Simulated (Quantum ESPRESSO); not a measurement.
# How the atoms sit in CdAs₂

CdAs₂, tetragonal, space group I4₁22 (No. 98), with a = 7.962 Å and c = 4.737 Å. This is the relaxed structure, by PBE with D3(BJ) dispersion in Quantum ESPRESSO.

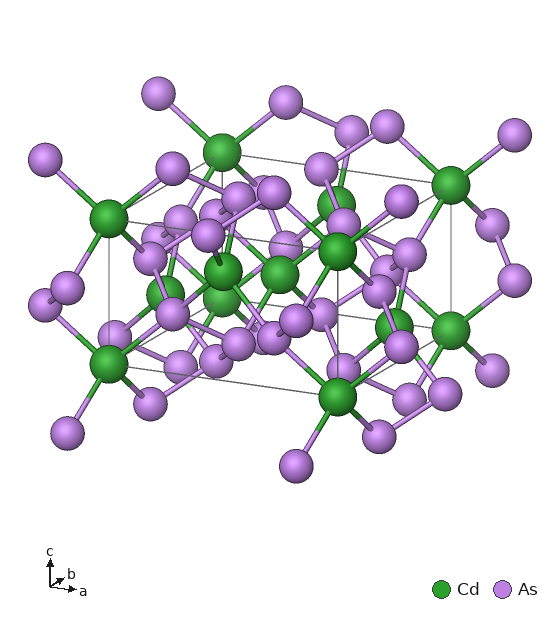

The frame is the conventional cell. Atoms beyond the cell are drawn where they complete the neighbours of those inside.

## Read from the plot

1. How many As atoms surround each Cd, and how far away?
2. And seen from As: to which atoms is it bound?

## Answers

1. Four As, 2.71 Å away.
2. To two As and two Cd.

Run time: 7.1 min on 4 MPI ranks of Arm Neoverse V1, shared host (Quantum ESPRESSO's pw.x, cell relaxation, PBE+D3(BJ), CdAs2, 6 atoms, k-mesh 6×6×6, cutoff 612.3 eV).

[This study's Quantum ESPRESSO runs used version 7.5.]
